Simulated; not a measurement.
# Si6O11 (charge +2): single-point calculation

The run: single-point calculation of Si6O11 (defect cell, 17 atoms in the cell, total charge +2). Method and program: DFT PBE, scalar-relativistic, plane waves, PAW, PAW set soft_1, no spin polarisation.

The structure derives from an entry of the Crystallography Open Database. Figures and captions count atoms from 1; the log counts them from 0 in places.

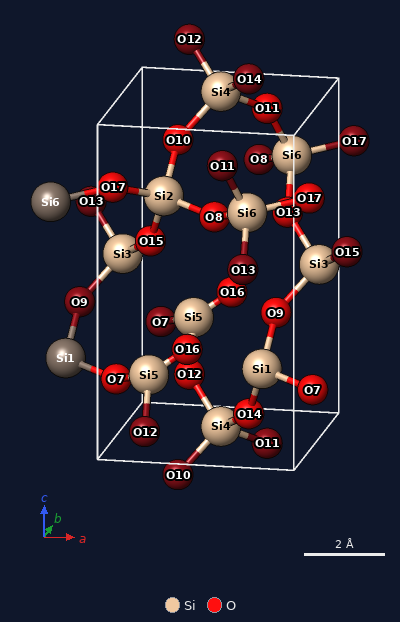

Fig. 1: The input geometry (ball-and-stick view of the cell of the calculation, seen slightly off an axis; neighbours outside the cell are drawn fainter; atoms are numbered from 1 in the order of the input). Near neighbours in the crystal (not all of them lie inside the picture): Si has 3 O at 1.16 to 1.63 Å; Si has 4 O at 1.63 Å; O has 2 Si at 1.63 Å; O has 1 Si at 1.16 Å.

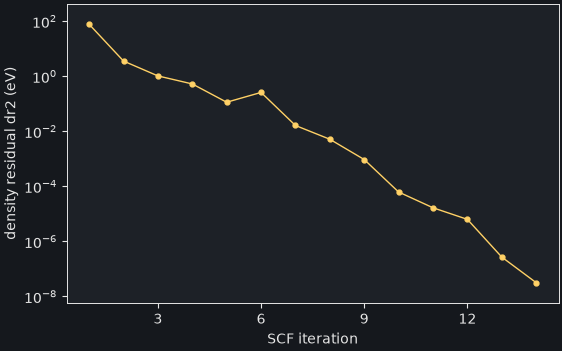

Fig. 2: Convergence of the self-consistent field: density residual dr2 against the SCF iteration. The residual comes down, with one marked jump up, by a factor of about 2.5, at step 6.

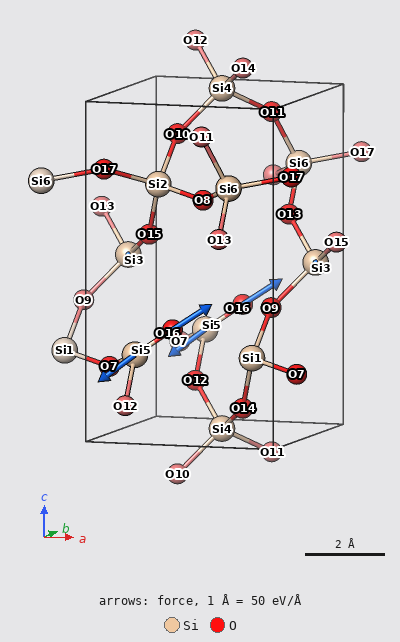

Fig. 3: Forces on the atoms as blue arrows (ball-and-stick view of the cell of the calculation, seen slightly off an axis; neighbours outside the cell are drawn fainter; atoms are numbered from 1 in the order of the input); the smallest are left out. The largest act on O16 (61.01 eV/Å); Si5 (59.77 eV/Å). The geometry is not a stationary point of this energy.

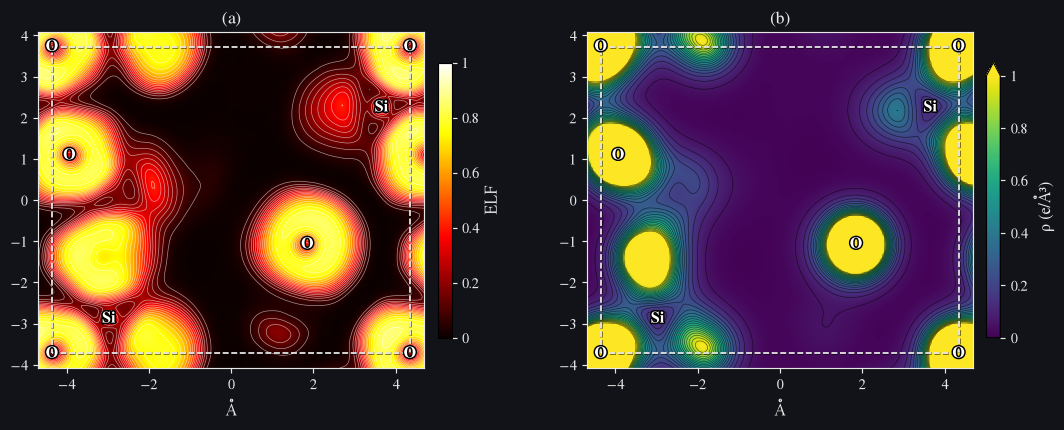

Fig. 4: (a) electron localisation function; (b) valence electron density on the (110) plane of the calculation cell. The section cuts through Si and O sites. Away from the nuclei the density in this plane falls to 0.006 e/Å³ at its lowest. In a PAW calculation such maps are meaningful between the atoms, not at the nuclei.

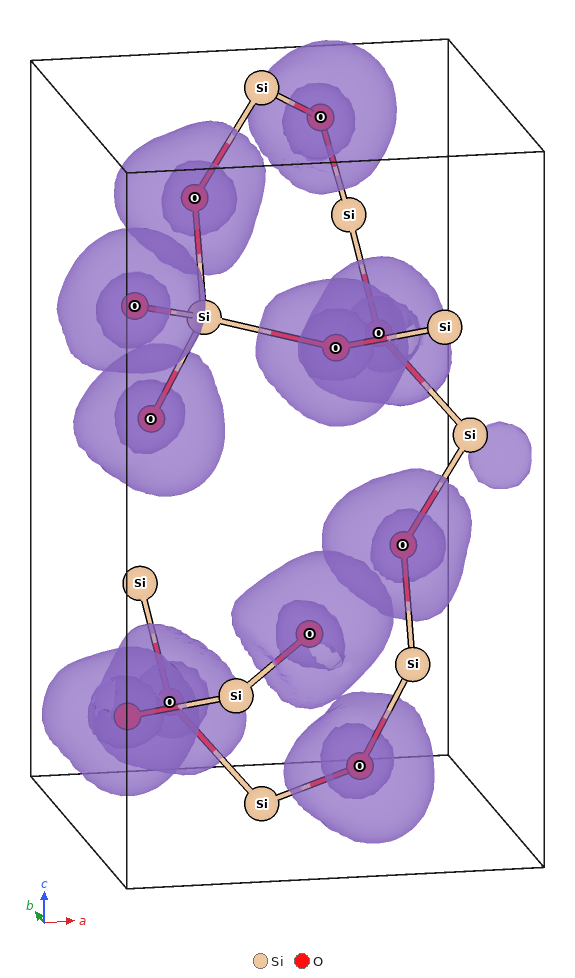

Fig. 5: Isosurface of the electron localisation function at 0.75 (purple), seen slightly off an axis. Core shells and regions of very low density are left out. Sticks mark near contacts. The outline is the calculation cell. Profiles from the grid: Si–O (1.16 Å): the ELF peaks at about 0.80 between the atoms (inside overlapping PAW spheres, so only a guide), which marks a polar covalent bond.

The input that produced these results follows, with the program's output.

Input
```yaml
crystal:
  lattice:
    - [-2.5103274377, 4.3480146658, 0.0]
    - [0.0, 0.0, 5.5092660079]
    - [7.5309823132, 4.3480146658, 0.0]
  atoms:
    - { symbol: Si, position: [0.7617495765, 0.3333333333, 0.2382504235] }
    - { symbol: Si, position: [0.2617495765, 0.3333333333, 0.7382504235] }
    - { symbol: Si, position: [0.976500847, 0.6666666667, 0.5] }
    - { symbol: Si, position: [0.476500847, 0.6666666667, 0.0] }
    - { symbol: Si, position: [0.2617495765, 0.0, 0.2617495765] }
    - { symbol: Si, position: [0.7617495765, 0.0, 0.7617495765] }
    - { symbol: O, position: [0.0486521033, 0.2055717715, 0.2072260374] }
    - { symbol: O, position: [0.5486521033, 0.2055717715, 0.7072260374] }
    - { symbol: O, position: [0.7865130045, 0.5389051049, 0.3720609296] }
    - { symbol: O, position: [0.2865130045, 0.5389051049, 0.8720609296] }
    - { symbol: O, position: [0.6648348922, 0.8722384382, 0.9207130329] }
    - { symbol: O, position: [0.2865130045, 0.7944282285, 0.1279390704] }
    - { symbol: O, position: [0.7865130045, 0.7944282285, 0.6279390704] }
    - { symbol: O, position: [0.6648348922, 0.4610948951, 0.0792869671] }
    - { symbol: O, position: [0.1648348922, 0.4610948951, 0.5792869671] }
    - { symbol: O, position: [0.4470800188, 0.0406824106, 0.3363740309] }
    - { symbol: O, position: [0.0486521033, 0.1277615618, 0.7927739626] }
total_charge: 2
basis:
  ecutwfc: 420
kpoints:
  mp_grid: { grid: [4, 4, 2] }
hamiltonian:
  xc: pbe
  pseudopotentials: { kind: paw, paw: { folder: soft_1 } }
scf:
  occupations: { method: gaussian, width: 0.05 }
output:
  forces: true
  stress: true
  eigenvalues: true
  write_density: true
  write_potential: true
  elf: true
  volumetric_format: npy
```

Run as:
```bash
dft run input.yaml --threads 4 --pin off --max-ram 8192MiB --backend cpu --events-out ev --progress --plain --runs-dir out
```

The program's output
```
Engine: dft, x86_64-unknown-linux-gnu
Pseudopotentials: kind: paw
Pseudopotential: Si, paw, valence charge 4, recommended cutoff 420 eV (normal), [file]
Pseudopotential: O, paw, valence charge 6, recommended cutoff 420 eV (normal), [file]
Functional definition: PBE
  parameter kappa = 0.804
  parameter beta = 0.06672455060314922
  exchange = pbe_x(kappa = kappa, mu = beta*pi^2/3)
  correlation = pbe_c(beta = beta)
Crystal: 17 atoms, lattice volume = 240.533 Å³
Basis set: ecut = 420 eV, 4715 PW (Γ), exchange–correlation on 72×80×120 points (8 copies of the dense FFT grid, shifted against one another)
Bands: 61, of which v1, the nominal top of the filled ones, is band 44 counted from 1 (43 counted from 0)
Symmetry: 1 space group operations
Space group: P1 (ITA 1), of the structure as read, at distance tolerance 6.2e-5 Å
k-points: 20 of 32 (time reversal used)
Non-local potential: Si, projectors of the file, l = 0: 2, l = 1: 2, l = 2: 1
Non-local potential: O, projectors of the file, l = 0: 2, l = 1: 2, l = 2: 1
PAW form: soft (Blöchl's): semilocal exchange-correlation on the pseudo side does not see the compensation charge
PAW one-centre angular grid: Si, 110 points (default); XC on 64 Gauss nodes
PAW one-centre angular grid: O, 110 points (default); XC on 64 Gauss nodes
Initial density: superposition of atomic densities (chi_scale 0.1, normalization cell, long waves kept (reshape's long-wave potential 0.24 eV rms))
Initial wavefunctions: pseudopotential atomic-orbital guess
Functional: x = pbe(κ = 0.804, μ = 0.2195149727645171), c = pbe(β = 0.06672455060314922)
SCF iter   1: F=—  HF=-10091.995369 eV  |F-HF|=—  |Δ(HF+E_count)|=         —  Δρ=1.85e-1  dr2=7.75e1  ethr=3.10e-3  ⟨swp⟩=5.6  Hψ=5713  notcnv=0  defer=139
preconditioner: auto → Resta (q_TF=auto, 2.307 Å⁻¹)  ε∞=2.6  [insulator: Δε(μ)=4.542 eV  Ē_g=17.681 eV  σ=0.050 eV  W_gap=1.00  n_scr=48 (ndim 8)  ℏωp=22.5 eV  f_vac=0.011  D(μ)=0.00/eV (n_scr^D=0)  ε∞_Penn≈2.6]
SCF iter   2: F=—  HF=-10068.987525 eV  |F-HF|=—  |Δ(HF+E_count)|=    2.30e1  Δρ=5.84e-2  dr2=3.57e0  ethr=3.10e-3  ⟨swp⟩=4.5  Hψ=3288  notcnv=0  defer=235
SCF iter   3: F=—  HF=-10068.283644 eV  |F-HF|=—  |Δ(HF+E_count)|=   7.04e-1  Δρ=2.57e-2  dr2=1.03e0  ethr=3.10e-3  ⟨swp⟩=3.0  Hψ=2405  notcnv=0  defer=235
SCF iter   4: F=—  HF=-10068.264530 eV  |F-HF|=—  |Δ(HF+E_count)|=   1.91e-2  Δρ=1.63e-2  dr2=5.26e-1  ethr=1.17e-3  ⟨swp⟩=3.3  Hψ=1766  notcnv=0  defer=235
SCF iter   5: F=—  HF=-10068.185094 eV  |F-HF|=—  |Δ(HF+E_count)|=   7.94e-2  Δρ=4.73e-3  dr2=1.14e-1  ethr=5.97e-4  ⟨swp⟩=3.8  Hψ=2345  notcnv=0  defer=221
SCF iter   6: F=—  HF=-10068.234866 eV  |F-HF|=—  |Δ(HF+E_count)|=   4.98e-2  Δρ=7.56e-3  dr2=2.59e-1  ethr=1.30e-4  ⟨swp⟩=3.9  Hψ=1796  notcnv=0  defer=221  recentre
SCF iter   7: F=—  HF=-10068.190298 eV  |F-HF|=—  |Δ(HF+E_count)|=   4.46e-2  Δρ=1.82e-3  dr2=1.63e-2  ethr=1.30e-4  ⟨swp⟩=2.5  Hψ=1552  notcnv=0  defer=230
SCF iter   8: F=—  HF=-10068.190849 eV  |F-HF|=—  |Δ(HF+E_count)|=   5.51e-4  Δρ=1.05e-3  dr2=5.15e-3  ethr=1.85e-5  ⟨swp⟩=1.1  Hψ=991  notcnv=0  defer=230
SCF iter   9: F=—  HF=-10068.190891 eV  |F-HF|=—  |Δ(HF+E_count)|=   4.15e-5  Δρ=4.71e-4  dr2=9.43e-4  ethr=5.86e-6  ⟨swp⟩=2.5  Hψ=1608  notcnv=0  defer=230
SCF iter  10: F=—  HF=-10068.190878 eV  |F-HF|=—  |Δ(HF+E_count)|=   1.26e-5  Δρ=1.32e-4  dr2=6.24e-5  ethr=1.07e-6  ⟨swp⟩=2.6  Hψ=1571  notcnv=0  defer=230
SCF iter  11: F=—  HF=-10068.190940 eV  |F-HF|=—  |Δ(HF+E_count)|=   6.23e-5  Δρ=5.80e-5  dr2=1.67e-5  ethr=7.09e-8  ⟨swp⟩=2.2  Hψ=1591  notcnv=0  defer=230
SCF iter  12: F=—  HF=-10068.190942 eV  |F-HF|=—  |Δ(HF+E_count)|=   1.38e-6  Δρ=3.88e-5  dr2=6.33e-6  ethr=1.90e-8  ⟨swp⟩=1.0  Hψ=1000  notcnv=0  defer=230
SCF iter  13: F=—  HF=-10068.190942 eV  |F-HF|=—  |Δ(HF+E_count)|=   2.86e-9  Δρ=8.03e-6  dr2=2.70e-7  ethr=7.20e-9  ⟨swp⟩=1.8  Hψ=1393  notcnv=0  defer=230
SCF iter  14: F=-10068.190942 eV  HF=-10068.190942 eV  |F-HF|=8.49e-9  |Δ(HF+E_count)|=   9.09e-8  Δρ=3.88e-6  dr2=3.18e-8  ethr=1.14e-10  ⟨swp⟩=23.9  Hψ=12732  notcnv=0
SCF 1 converged in 14 iterations: F = -10068.190942 eV  dr2 = 3.18e-8
  greatest PAW one-centre occupation: 0.904 electrons in one spin orbital (limit 2), on the O atom at site 15 (counted from 0), in its partial waves of l = 0
SCF converged after 14 iterations
Free energy (F): -10068.190942 eV
Harris-Foulkes:  -10068.190942 eV  (|F-HF|=8.49e-9)
Internal energy: -10068.186860 eV  (E = F + TS)
E sigma→0 (E₀):  -10068.188901 eV
Entropy (-TS):   -0.004082 eV (-0.240 meV/atom)
Fermi energy:    2.177489 eV
--- Per-component energies (eV) ---
  E_band       = -463.804590
  E_kinetic    = 2128.470931
  E_local      = -5844.655324  (includes V_loc(G=0)·N_el)
  E_nonlocal   = 713.730148
  E_hartree    = 2156.687411
  E_xc         = -1111.890950
  E_vxc        = -1272.389493  (∫ρ·V_xc dr)
  E_paw        = -4872.308891  (= ΣΔE_a)
  E_vpaw       = -502.346810  (= ΣTr[D̂ρ^β])
  E_aug_tail   = 0.009130  (compensation charges beyond the density's cutoff)
  E_ewald      = -3238.229315
  E_smearing   = -0.004082  (= −TS)
  E_closure    = 0.000000  (closes the sum)
  E_deformation_potential = 21.566393  (in the stress; not in F)
  Σ components = -10068.190942   (vs F -10068.190942, Δ=0.00e0)
--- Forces (eV/Å), atoms counted from 1 ---
  atom   1  Si    -1.49371960     0.13082712     1.22525936
  atom   2  Si     1.18245912     1.61030656    -0.35561354
  atom   3  Si     3.60716127     0.02443606    -3.00621183
  atom   4  Si    -0.96491601    -1.48665614     0.23493573
  atom   5  Si    -7.97069958   -58.03324853   -11.88213271
  atom   6  Si     1.21575450     0.43666762     1.46951203
  atom   7  O      1.52653184    -1.07354284    -0.65001019
  atom   8  O     -0.30597993    -0.12233348    -0.10869574
  atom   9  O     -0.12729897    -0.06474905     0.27982345
  atom  10  O      0.01743595     0.10946835     0.05273087
  atom  11  O      0.18076054     0.13521853    -0.31676760
  atom  12  O      1.43676280    -0.49844252     0.30170509
  atom  13  O     -2.18093972    -0.09909437    -0.35042007
  atom  14  O      1.46564314     1.29747930    -1.87996140
  atom  15  O     -1.59520325    -1.46486859     1.45665973
  atom  16  O      4.38723649    59.34265986    13.48959676
  atom  17  O     -0.38101499    -0.24408573     0.03961501
  max |Σ_I F_I| component: 4.22e-5 eV/Å
--- Stress (GPa, compression-positive) ---
       -1.286103       5.069054       3.723800
        5.069049      46.373753       8.323845
        3.723793       8.323818       2.290182
  P = ⅓ Tr σ = 15.7926 GPa (157.926 kbar)
--- Band table (eV; the first three rows and the last of 20) ---
  k-point 0: bands = ["-18.1822", "-17.6095", "-17.0533", "-16.8056", "-16.5844", "-16.3395", "-15.8722", "-15.7659", "-15.1635", "-14.9170", "-14.7878", "-7.2586", "-6.1909", "-6.0418", "-5.8211", "-4.7162", "-3.9941", "-3.6577", "-3.4431", "-3.2705", "-3.0061", "-2.7220", "-2.1829", "-1.9442", "-1.8235", "-1.4503", "-1.1437", "-1.0672", "-0.9278", "-0.8233", "-0.5131", "-0.4389", "-0.1161", "-0.0077", "0.2013", "0.3383", "0.3575", "0.5345", "0.7955", "0.9964", "1.2356", "1.4994", "1.7332", "2.0823", "2.1491", "5.1179", "7.1355", "8.4647", "8.5631", "9.4689", "10.1521", "10.7783", "10.9732", "11.2436", "11.5391", "11.8029", "11.9257", "12.1239", "12.5589", "12.8676", "13.0997"]
  k-point 1: bands = ["-18.1764", "-17.6048", "-17.1463", "-16.7320", "-16.5314", "-16.3372", "-15.9458", "-15.7402", "-15.1620", "-14.9181", "-14.7883", "-7.1965", "-6.2213", "-6.1638", "-5.8023", "-4.5803", "-3.9484", "-3.7231", "-3.4983", "-3.2674", "-3.0137", "-2.7134", "-2.1730", "-1.9492", "-1.8452", "-1.4606", "-1.1677", "-1.0675", "-0.9062", "-0.7447", "-0.5178", "-0.3136", "-0.2070", "-0.0303", "0.1546", "0.3192", "0.3715", "0.4210", "0.7716", "1.0319", "1.2694", "1.4873", "1.7617", "2.0946", "2.2569", "5.0605", "7.0113", "8.3805", "9.1183", "9.2852", "10.0694", "10.6215", "10.8705", "11.2026", "11.6254", "11.7434", "11.8772", "12.1683", "12.6912", "12.8318", "13.2675"]
  k-point 2: bands = ["-18.1479", "-17.6376", "-17.0135", "-16.7990", "-16.5938", "-16.4723", "-15.8415", "-15.6913", "-15.2538", "-14.8479", "-14.7739", "-7.4182", "-6.4132", "-5.9598", "-5.3076", "-4.7190", "-4.1111", "-3.8490", "-3.4077", "-3.2390", "-3.0264", "-2.7209", "-2.2875", "-2.0324", "-1.6710", "-1.4114", "-1.1588", "-1.0140", "-0.9621", "-0.6814", "-0.4556", "-0.4196", "-0.1571", "-0.0350", "0.1424", "0.2808", "0.3221", "0.5103", "0.8582", "0.9242", "1.1939", "1.5705", "1.7591", "2.1353", "2.2959", "4.9056", "7.1865", "8.5191", "9.0358", "9.5039", "10.2486", "10.5994", "11.0204", "11.2281", "11.3321", "11.7166", "12.1743", "12.2702", "12.4845", "12.6591", "12.9731"]
  k-point 19: bands = ["-18.0362", "-17.6755", "-17.0407", "-16.7167", "-16.6189", "-16.4661", "-15.8591", "-15.5380", "-15.4085", "-15.0858", "-14.7505", "-7.2295", "-6.2155", "-6.0486", "-5.2114", "-4.8573", "-4.0864", "-3.9499", "-3.6959", "-3.3495", "-3.0120", "-2.6438", "-2.2183", "-1.9994", "-1.5842", "-1.4125", "-1.1913", "-1.0306", "-0.9293", "-0.5815", "-0.4646", "-0.2468", "-0.1371", "-0.0353", "0.1033", "0.1977", "0.3472", "0.7431", "0.8219", "1.1227", "1.2426", "1.5250", "1.6298", "1.7316", "2.2994", "5.3102", "7.1935", "8.8960", "9.1187", "9.4881", "10.2938", "10.7817", "10.8918", "11.2526", "11.6455", "11.8575", "12.0651", "12.2510", "12.3661", "12.5931", "12.8007"]
```

Key numbers

- outcome: converged
- electrons treated: 88
- free energy: −10068.1909 eV
- Fermi energy: 2.177 eV
- gap on the k-point mesh: none (metallic)
- pressure: 15.79 GPa
- largest force (length of the vector): 61.014 eV/Å
- hardware: 4 threads of Intel Xeon (Granite Rapids), 32 GiB of memory available, shared host
- wall time: 6 s (CPU time 22 s)
- peak memory: 0.76 GiB
